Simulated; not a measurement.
# Sr3V2O8: elastic constants, part 2 of 2

This session takes Sr3V2O8 and sets out to tighten the relaxation for response calculations and get the elastic tensor.

DFT PBEsol, scalar-relativistic, plane waves, PAW. Earlier steps stand in the parts before.

## Step 3: Elastic constants, atoms relaxed

Contents of input.yaml:

```yaml
crystal:
  lattice:
    - [2.7875485909, 1.6093919294, 6.6646782158]
    - [-2.7875485909, 1.6093919294, 6.6646782158]
    - [0.0, -3.2187838587, 6.6646782158]
  atoms:
    - { symbol: Sr, position: [0.0, 0.0, 0.0] }
    - { symbol: Sr, position: [0.7981061828, 0.7981061828, 0.7981061828] }
    - { symbol: Sr, position: [0.2018938172, 0.2018938172, 0.2018938172] }
    - { symbol: V, position: [0.5938705046, 0.5938705046, 0.5938705046] }
    - { symbol: V, position: [0.4061294954, 0.4061294954, 0.4061294954] }
    - { symbol: O, position: [0.6785091822, 0.6785091822, 0.6785091822] }
    - { symbol: O, position: [0.3214908178, 0.3214908178, 0.3214908178] }
    - { symbol: O, position: [0.7319291734, 0.2310530398, 0.7319291734] }
    - { symbol: O, position: [0.7319291734, 0.7319291734, 0.2310530398] }
    - { symbol: O, position: [0.2310530398, 0.7319291734, 0.7319291734] }
    - { symbol: O, position: [0.2680708266, 0.7689469602, 0.2680708266] }
    - { symbol: O, position: [0.7689469602, 0.2680708266, 0.2680708266] }
    - { symbol: O, position: [0.2680708266, 0.2680708266, 0.7689469602] }
basis:
  ecutwfc: 420
kpoints:
  mp_grid: { grid: [6, 6, 6] }
hamiltonian:
  xc: pbesol
scf:
  occupations: { method: fixed }
output:
  forces: true
  stress: true
  eigenvalues: true
elastic:
  mode: relaxed_ion
  stencil: two_point
```

The run is started by

```bash
$ dft run input.yaml --threads 4 --pin off --max-ram 10240MiB --backend cpu --events-out ev --progress --plain --runs-dir out
```

The log of the run:

```text
Warning: RAYON_NUM_THREADS=4 ignored (pool sized by the plan → 4); use --threads N
Engine: dft, x86_64-unknown-linux-gnu
Pseudopotentials: kind: paw
Pseudopotential: Sr, paw, valence charge 10, recommended cutoff 420 eV (normal), Sr.paw
Pseudopotential: V, paw, valence charge 13, recommended cutoff 420 eV (normal), V.paw
Pseudopotential: O, paw, valence charge 6, recommended cutoff 420 eV (normal), O.paw
Functional definition: PBEsol
  exchange = pbesol_x
  correlation = pbesol_c
Crystal: 13 atoms, lattice volume = 179.397 Å³
Basis set: ecut = 420 eV, 3527 PW (Γ), exchange–correlation on 100×100×100 points (8 copies of the dense FFT grid, shifted against one another)
Bands: 65, of which v1, the nominal top of the filled ones, is band 52 counted from 1 (51 counted from 0)
Symmetry: 12 space group operations
Space group: R-3m (ITA 166), of the structure as read, at distance tolerance 5.6e-5 Å
k-points: 32 of 216
Non-local potential: Sr, projectors of the file, l = 0: 3, l = 1: 2, l = 2: 2
Non-local potential: V, projectors of the file, l = 0: 3, l = 1: 2, l = 2: 3, l = 3: 1
Non-local potential: O, projectors of the file, l = 0: 2, l = 1: 2, l = 2: 1
PAW form: soft (Blöchl's): semilocal exchange-correlation on the pseudo side does not see the compensation charge
PAW frozen core: Sr, regenerated for the run's functional, and the local potential with it (the file was generated under x = pbe(κ = 0.804, μ = 0.2195149727645171), c = pbe(β = 0.06672455060314922))
PAW frozen core: V, regenerated for the run's functional, and the local potential with it (the file was generated under x = pbe(κ = 0.804, μ = 0.2195149727645171), c = pbe(β = 0.06672455060314922))
PAW frozen core: O, regenerated for the run's functional, and the local potential with it (the file was generated under x = pbe(κ = 0.804, μ = 0.2195149727645171), c = pbe(β = 0.06672455060314922))
PAW one-centre angular grid: Sr, 110 points (default); XC on 64 Gauss nodes
PAW one-centre angular grid: V, 590 points (default); XC on 64 Gauss nodes
PAW one-centre angular grid: O, 110 points (default); XC on 64 Gauss nodes
Initial density: superposition of atomic densities (neutral atoms: chi_scale 0, normalization atom), corrected by the library's trained network
Initial wavefunctions: pseudopotential atomic-orbital guess
Functional: x = pbesol(κ = 0.804, μ = 0.12345679012345678), c = pbesol(β = 0.046)
SCF iter   1: F=—  HF=-20751.684753 eV  |F-HF|=—  |Δ(HF+E_count)|=         —  Δρ=1.52e-2  dr2=3.57e-1  ethr=1.77e-3  ⟨swp⟩=5.5  Hψ=7685  notcnv=0  defer=310
preconditioner: auto → Resta (q_TF=auto, 2.491 Å⁻¹)  ε∞=4.9  [insulator: Δε(μ)=3.529 eV  Ē_g=12.632 eV  n_scr=46 (ndim 8)  ℏωp=25.1 eV  f_vac=0.000  ε∞_Penn≈4.9]
SCF iter   2: F=—  HF=-20751.643645 eV  |F-HF|=—  |Δ(HF+E_count)|=   4.11e-2  Δρ=1.09e-2  dr2=2.40e-1  ethr=3.43e-4  ⟨swp⟩=2.2  Hψ=3531  notcnv=0  defer=325
SCF iter   3: F=—  HF=-20751.613194 eV  |F-HF|=—  |Δ(HF+E_count)|=   3.05e-2  Δρ=2.52e-3  dr2=1.24e-2  ethr=2.30e-4  ⟨swp⟩=2.2  Hψ=2695  notcnv=0  defer=301
SCF iter   4: F=—  HF=-20751.611718 eV  |F-HF|=—  |Δ(HF+E_count)|=   1.48e-3  Δρ=8.45e-4  dr2=1.12e-3  ethr=1.19e-5  ⟨swp⟩=2.1  Hψ=2627  notcnv=0  defer=351
SCF iter   5: F=—  HF=-20751.612017 eV  |F-HF|=—  |Δ(HF+E_count)|=   2.99e-4  Δρ=5.32e-4  dr2=5.09e-4  ethr=1.08e-6  ⟨swp⟩=2.0  Hψ=2654  notcnv=0  defer=352
SCF iter   6: F=—  HF=-20751.611949 eV  |F-HF|=—  |Δ(HF+E_count)|=   6.86e-5  Δρ=9.33e-5  dr2=9.31e-6  ethr=4.89e-7  ⟨swp⟩=2.0  Hψ=2873  notcnv=0  defer=288
SCF iter   7: F=—  HF=-20751.612185 eV  |F-HF|=—  |Δ(HF+E_count)|=   2.36e-4  Δρ=2.27e-5  dr2=6.81e-7  ethr=8.95e-9  ⟨swp⟩=2.0  Hψ=3141  notcnv=0  defer=288
SCF iter   8: F=—  HF=-20751.612186 eV  |F-HF|=—  |Δ(HF+E_count)|=   7.85e-7  Δρ=6.55e-6  dr2=6.22e-8  ethr=6.54e-10  ⟨swp⟩=2.1  Hψ=3065  notcnv=0  defer=288
SCF iter   9: F=—  HF=-20751.612186 eV  |F-HF|=—  |Δ(HF+E_count)|=   3.59e-8  Δρ=1.14e-6  dr2=3.42e-9  ethr=5.98e-11  ⟨swp⟩=2.4  Hψ=3098  notcnv=0  defer=288
SCF iter  10: F=—  HF=-20751.612186 eV  |F-HF|=—  |Δ(HF+E_count)|=  9.93e-10  Δρ=4.59e-7  dr2=5.06e-10  ethr=3.29e-12  ⟨swp⟩=2.2  Hψ=3155  notcnv=0  defer=288
SCF iter  11: F=—  HF=-20751.612186 eV  |F-HF|=—  |Δ(HF+E_count)|=  1.46e-11  Δρ=9.69e-8  dr2=1.75e-11  ethr=4.87e-13 (applied; sched 1.00e-12)  ⟨swp⟩=2.0  Hψ=2332  notcnv=0  defer=288
SCF iter  12: F=—  HF=-20751.612186 eV  |F-HF|=—  |Δ(HF+E_count)|=    0.00e0  Δρ=8.98e-8  dr2=1.35e-11  ethr=1.68e-14 (applied; sched 1.00e-12)  ⟨swp⟩=2.1  Hψ=3378  notcnv=0  defer=288
SCF iter  13: F=—  HF=-20751.612186 eV  |F-HF|=—  |Δ(HF+E_count)|=  7.28e-12  Δρ=2.38e-8  dr2=1.11e-12  ethr=1.30e-14 (applied; sched 1.00e-12)  ⟨swp⟩=2.0  Hψ=2641  notcnv=0  defer=288
SCF iter  14: F=—  HF=-20751.612186 eV  |F-HF|=—  |Δ(HF+E_count)|=    0.00e0  Δρ=8.67e-9  dr2=1.46e-13  ethr=1.07e-15 (applied; sched 1.00e-12)  ⟨swp⟩=2.0  Hψ=2551  notcnv=0  defer=288
SCF iter  15: F=-20751.612186 eV  HF=-20751.612186 eV  |F-HF|=0.00e0  |Δ(HF+E_count)|=  7.28e-12  Δρ=4.40e-9  dr2=3.85e-14  ethr=1.00e-12  ⟨swp⟩=14.1  Hψ=11004  notcnv=0
SCF 1 converged in 15 iterations: F = -20751.612186 eV  dr2 = 3.85e-14
relax step   1: F+E_penalty+E_count = -20751.61218600 eV  Δ(F+E_penalty+E_count) = +0.000e0 eV  max|allowed force component| = 4.404e-4 eV/Å  Δτ_max = 0.0000 Å  (15 SCF iters, accepted)
[... from here on, the SCF cycles and remarks between the steps are left out, and one step in 2 is shown ...]
relax step   2: F+E_penalty+E_count = -20751.61218600 eV  Δ(F+E_penalty+E_count) = -8.149e-9 eV  max|allowed force component| = 1.673e-4 eV/Å  Δτ_max = 0.0000 Å  (10 SCF iters, accepted)
relax step   4: F+E_penalty+E_count = -20751.61218601 eV  Δ(F+E_penalty+E_count) = -8.149e-10 eV  max|allowed force component| = 1.316e-4 eV/Å  Δτ_max = 0.0000 Å  (9 SCF iters, accepted)
relax step   1: F+E_penalty+E_count = -20751.61163475 eV  Δ(F+E_penalty+E_count) = +0.000e0 eV  max|allowed force component| = 4.915e-2 eV/Å  Δτ_max = 0.0000 Å  (15 SCF iters, accepted)
relax step   3: F+E_penalty+E_count = -20751.61184448 eV  Δ(F+E_penalty+E_count) = -1.272e-5 eV  max|allowed force component| = 2.709e-3 eV/Å  Δτ_max = 0.0004 Å  (11 SCF iters, accepted)
relax step   5: F+E_penalty+E_count = -20751.61184955 eV  Δ(F+E_penalty+E_count) = -3.645e-7 eV  max|allowed force component| = 3.404e-4 eV/Å  Δτ_max = 0.0001 Å  (10 SCF iters, accepted)
relax step   7: F+E_penalty+E_count = -20751.61184960 eV  Δ(F+E_penalty+E_count) = -5.748e-10 eV  max|allowed force component| = 1.442e-5 eV/Å  Δτ_max = 0.0000 Å  (9 SCF iters, accepted)
relax step   2: F+E_penalty+E_count = -20751.61184372 eV  Δ(F+E_penalty+E_count) = -1.850e-4 eV  max|allowed force component| = 1.550e-2 eV/Å  Δτ_max = 0.0026 Å  (13 SCF iters, accepted)
relax step   4: F+E_penalty+E_count = -20751.61187208 eV  Δ(F+E_penalty+E_count) = -4.948e-6 eV  max|allowed force component| = 7.473e-4 eV/Å  Δτ_max = 0.0007 Å  (11 SCF iters, accepted)
relax step   6: F+E_penalty+E_count = -20751.61187215 eV  Δ(F+E_penalty+E_count) = -1.104e-8 eV  max|allowed force component| = 3.116e-5 eV/Å  Δτ_max = 0.0000 Å  (9 SCF iters, accepted)
relax step   2: F+E_penalty+E_count = -20751.61158143 eV  Δ(F+E_penalty+E_count) = -2.616e-4 eV  max|allowed force component| = 4.571e-3 eV/Å  Δτ_max = 0.0020 Å  (11 SCF iters, accepted)
relax step   4: F+E_penalty+E_count = -20751.61158485 eV  Δ(F+E_penalty+E_count) = +3.962e-8 eV  max|allowed force component| = 2.369e-3 eV/Å  Δτ_max = 0.0003 Å  (10 SCF iters, rejected (line search))
relax step   6: F+E_penalty+E_count = -20751.61158559 eV  Δ(F+E_penalty+E_count) = -7.920e-8 eV  max|allowed force component| = 3.683e-4 eV/Å  Δτ_max = 0.0001 Å  (9 SCF iters, accepted)
relax step   1: F+E_penalty+E_count = -20751.61151749 eV  Δ(F+E_penalty+E_count) = +0.000e0 eV  max|allowed force component| = 8.313e-2 eV/Å  Δτ_max = 0.0000 Å  (14 SCF iters, accepted)
relax step   3: F+E_penalty+E_count = -20751.61178108 eV  Δ(F+E_penalty+E_count) = -2.681e-6 eV  max|allowed force component| = 4.125e-4 eV/Å  Δτ_max = 0.0003 Å  (10 SCF iters, accepted)
relax step   5: F+E_penalty+E_count = -20751.61178110 eV  Δ(F+E_penalty+E_count) = -6.294e-10 eV  max|allowed force component| = 6.783e-6 eV/Å  Δτ_max = 0.0000 Å  (10 SCF iters, accepted)
relax step   2: F+E_penalty+E_count = -20751.61210269 eV  Δ(F+E_penalty+E_count) = -5.956e-5 eV  max|allowed force component| = 1.319e-2 eV/Å  Δτ_max = 0.0009 Å  (11 SCF iters, accepted)
relax step   4: F+E_penalty+E_count = -20751.61213645 eV  Δ(F+E_penalty+E_count) = -5.081e-6 eV  max|allowed force component| = 3.530e-3 eV/Å  Δτ_max = 0.0007 Å  (11 SCF iters, accepted)
relax step   6: F+E_penalty+E_count = -20751.61213831 eV  Δ(F+E_penalty+E_count) = -5.392e-7 eV  max|allowed force component| = 5.927e-4 eV/Å  Δτ_max = 0.0003 Å  (10 SCF iters, accepted)
relax step   8: F+E_penalty+E_count = -20751.61213831 eV  Δ(F+E_penalty+E_count) = +1.062e-9 eV  max|allowed force component| = 4.509e-4 eV/Å  Δτ_max = 0.0001 Å  (10 SCF iters, rejected (line search))
relax step   1: F+E_penalty+E_count = -20751.61206916 eV  Δ(F+E_penalty+E_count) = +0.000e0 eV  max|allowed force component| = 3.830e-2 eV/Å  Δτ_max = 0.0000 Å  (14 SCF iters, accepted)
relax step   3: F+E_penalty+E_count = -20751.61216362 eV  Δ(F+E_penalty+E_count) = -1.641e-5 eV  max|allowed force component| = 3.483e-3 eV/Å  Δτ_max = 0.0012 Å  (11 SCF iters, accepted)
relax step   5: F+E_penalty+E_count = -20751.61216451 eV  Δ(F+E_penalty+E_count) = -6.945e-8 eV  max|allowed force component| = 1.257e-4 eV/Å  Δτ_max = 0.0001 Å  (10 SCF iters, accepted)
relax step   7: F+E_penalty+E_count = -20751.61216451 eV  Δ(F+E_penalty+E_count) = -3.682e-9 eV  max|allowed force component| = 8.440e-5 eV/Å  Δτ_max = 0.0000 Å  (9 SCF iters, accepted)
relax step   8: F+E_penalty+E_count = -20751.61216451 eV  Δ(F+E_penalty+E_count) = -6.985e-10 eV  max|allowed force component| = 1.579e-5 eV/Å  Δτ_max = 0.0000 Å  (9 SCF iters, accepted)
[... 11 lines left out ...]
SCF 54 converged in 10 iterations: F = -20751.612165 eV  dr2 = 8.00e-15
SCF converged after 12 iterations
Free energy (F): -20751.612186 eV
Harris-Foulkes:  -20751.612186 eV  (|F-HF|=3.64e-12)
Internal energy: -20751.612186 eV  (E = F + TS)
E sigma→0 (E₀):  -20751.612186 eV
Fermi energy:    6.912027 eV
--- Per-component energies (eV) ---
  E_band       = -761.613028
  E_kinetic    = 2809.291003
  E_local      = -7603.148082  (includes V_loc(G=0)·N_el)
  E_nonlocal   = 898.015306
  E_hartree    = 2748.276123
  E_xc         = -1360.091866
  E_vxc        = -1566.398165  (∫ρ·V_xc dr)
  E_paw        = -11318.759479  (= ΣΔE_a)
  E_vpaw       = -795.945272  (= ΣTr[D̂ρ^β])
  E_aug_tail   = 0.019947  (compensation charges beyond the density's cutoff)
  E_ewald      = -6926.199842
  E_core_change = 0.984704  (= ΣΔE_core)
  E_smearing   = -0.000000  (= −TS)
  E_closure    = 0.000000  (closes the sum)
  Σ components = -20751.612186   (vs F -20751.612186, Δ=0.00e0)
--- Forces (eV/Å), atoms counted from 1 ---
  atom   1  Sr     0.00000000     0.00000000    -0.00000000
  atom   2  Sr     0.00000000     0.00000000     0.00000232
  atom   3  Sr    -0.00000000    -0.00000000    -0.00000232
  atom   4  V     -0.00000000     0.00000000     0.00000552
  atom   5  V      0.00000000    -0.00000000    -0.00000552
  atom   6  O      0.00000000    -0.00000000    -0.00000040
  atom   7  O      0.00000000     0.00000000     0.00000040
  atom   8  O      0.00000435    -0.00000251    -0.00000260
  atom   9  O     -0.00000000     0.00000503    -0.00000260
  atom  10  O     -0.00000435    -0.00000251    -0.00000260
  atom  11  O     -0.00000435     0.00000251     0.00000260
  atom  12  O      0.00000435     0.00000251     0.00000260
  atom  13  O      0.00000000    -0.00000503     0.00000260
  max |Σ_I F_I| component: 4.63e-18 eV/Å
--- Stress (GPa, compression-positive) ---
       -0.003756       0.000000       0.000000
        0.000000      -0.003756       0.000000
        0.000000       0.000000       0.007091
  P = ⅓ Tr σ = -0.0001 GPa (-0.001 kbar)
--- Band table (eV; the first three rows and the last of 32) ---
[... 4 lines left out ...]
--- Elastic constants: 3 strain directions × 2 members + reference (group order 12) ---
  dense FFT box of the reference and of every strained cell: 50×50×50
  strains applied: 11, 33, 23; error gains: componentwise 1.00 (the most a stress slope's error grows in a printed constant), spectral 1.41 (1 for all six strains in a standard setting)
  reference relaxed by the batch: 5 steps; max|allowed force component| 4.40e-4 eV/Å at the deck's positions, 5.53e-6 at the last accepted step, 5.52e-6 by the solve of record
  largest displacement 2.0e-5 Å; the constants are those of the deck's cell at these positions:
  atoms:
    - { symbol: Sr, position: [2.5848263653400617e-23, 2.0004743941295662e-23, 1.2805230761272676e-23] }
    - { symbol: Sr, position: [0.7981059498661487, 0.7981059498661487, 0.7981059498661488] }
    - { symbol: Sr, position: [0.2018940501338512, 0.2018940501338512, 0.20189405013385117] }
    - { symbol: V, position: [0.5938709388667323, 0.5938709388667323, 0.5938709388667323] }
    - { symbol: V, position: [0.40612906113326774, 0.40612906113326774, 0.40612906113326774] }
    - { symbol: O, position: [0.6785101612228257, 0.6785101612228257, 0.6785101612228257] }
    - { symbol: O, position: [0.32148983877717424, 0.32148983877717424, 0.32148983877717424] }
    - { symbol: O, position: [0.7319293343325187, 0.23105274772736295, 0.7319293343325187] }
    - { symbol: O, position: [0.7319293343325187, 0.7319293343325187, 0.2310527477273629] }
    - { symbol: O, position: [0.23105274772736295, 0.7319293343325187, 0.7319293343325187] }
    - { symbol: O, position: [0.26807066566748117, 0.768947252272637, 0.26807066566748117] }
    - { symbol: O, position: [0.768947252272637, 0.26807066566748117, 0.26807066566748117] }
    - { symbol: O, position: [0.26807066566748117, 0.26807066566748117, 0.7689472522726368] }
  C = ∂σ_k/∂η_j (tension-positive GPa; Voigt order 11 22 33 23 13 12):
       122.789     53.148     69.276     -2.067      0.000      0.000
        53.148    122.789     69.276      2.067      0.000      0.000
        69.255     69.255    214.232      0.000      0.000      0.000
        -2.065      2.065      0.000     31.306      0.000      0.000
        -0.000      0.000      0.000     -0.000     31.306     -2.065
        -0.000      0.000      0.000     -0.000     -2.067     34.820
  reference stress σ⁰ (GPa):      0.004      0.004     -0.007     -0.000     -0.000     -0.000
  C* (energy form; C + prestress term) asymmetry max|C*_kj − C*_jk| = 3.194e-2 GPa — a small one proves nothing (zero by symmetry where the batch's group is 432, −43m or m−3m); a large one is finite-difference/SCF noise where every solve meets its electron count
  moduli (Voigt/Reuss/Hill, GPa): K = 93.69/85.83/89.76   G = 37.36/35.26/36.31   E = 95.99   ν = 0.322
  mechanically stable: yes (min eigenvalue of sym C = 30.35 GPa)
  strain η (Voigt 11):  stress-route row diagonal C_11 = 122.79 GPa, energy-path curvature d²(F+E_count+ΔE)/dδ²/Ω₀ = 122.82 GPa
         δ    σ_11 (GPa)             F (eV)   n_scf  n_hpsi   n_pw
    -2.000e-3      -0.2434      -20751.6118496      10   74057   3523   relax 7 steps, max|allowed force component| 1.44e-5 eV/Å
     2.000e-3       0.2477      -20751.6118721      10   73935   3555   relax 6 steps, max|allowed force component| 3.12e-5 eV/Å
  strain η (Voigt 33):  stress-route row diagonal C_33 = 214.23 GPa, energy-path curvature d²(F+E_count+ΔE)/dδ²/Ω₀ = 214.25 GPa
         δ    σ_33 (GPa)             F (eV)   n_scf  n_hpsi   n_pw
    -2.000e-3      -0.4398      -20751.6115856      10   34554   3521   relax 7 steps, max|allowed force component| 4.30e-6 eV/Å
     2.000e-3       0.4171      -20751.6117811      10   34589   3551   relax 5 steps, max|allowed force component| 6.78e-6 eV/Å
  strain η (Voigt 23):  stress-route row diagonal C_44 = 31.31 GPa, energy-path curvature d²(F+E_count+ΔE)/dδ²/Ω₀ = 31.33 GPa
         δ    σ_23 (GPa)             F (eV)   n_scf  n_hpsi   n_pw
    -2.000e-3      -0.0626      -20751.6121384      10   74040   3537   relax 9 steps, max|allowed force component| 7.13e-6 eV/Å
     2.000e-3       0.0627      -20751.6121645      10   73966   3535   relax 8 steps, max|allowed force component| 1.58e-5 eV/Å
```

Wall time 20 min (4 threads of Intel Xeon at 2.50GHz (Skylake/Cascade Lake), shared host); peak memory 1.1 GiB.

What follows for a polycrystal (Hill averages; density 4.561 g/cm³):

| quantity | value |
| --- | --- |
| bulk modulus B | 89.8 GPa |
| shear modulus G | 36.3 GPa |
| B/G | 2.47 |
| universal anisotropy index | 0.39 |
| sound speeds v_l, v_t | 5504, 2822 m/s |
| Debye temperature Θ | 392 K |

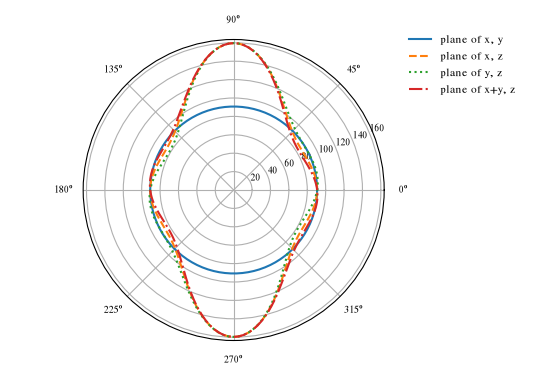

Young's modulus (GPa, as the radius) by direction in planes through the Cartesian axes; the angle runs from the first direction named to the second, and planes that repeat another are left out.

## Step 4: What came out

This closing draws on all 2 parts.

| quantity | value |
| --- | --- |
| C11, C12, C44 (relaxed-ion) | 123, 53, 31 GPa |
| C33, C13, C66 (relaxed-ion) | 214, 69, 35 GPa |
| B, G, E (Hill) (relaxed-ion) | 90, 36, 96 GPa |
| Poisson ratio (relaxed-ion) | 0.32 |
| Debye temperature | 392 K |

In words: It is stable against strain: the least eigenvalue of C is 30 GPa. B/G = 2.47 lies over 1.75, which by Pugh's rule of thumb suggests ductile behaviour (a rule drawn from metals; insulators like this are brittle in practice); Young's modulus ranges from about 81 to 160 GPa with direction. Against the measured lattice constant a of Sr3V2O8, 5.6215 Å (300 K; powder; “Singlet ground state in the spin-1/2 dimer compound Sr3Cr2O8”, 2007, arxiv:cond-mat/0702309), the calculated 5.575 Å is off by -0.8 %. That is the cell relaxed with PBEsol. Measured lattice constant c of Sr3V2O8: 20.1152 Å (300 K; powder; “Singlet ground state in the spin-1/2 dimer compound Sr3Cr2O8”, 2007, arxiv:cond-mat/0702309). This calculation gives 19.994 Å (-0.6 %). The calculation is for a static lattice.
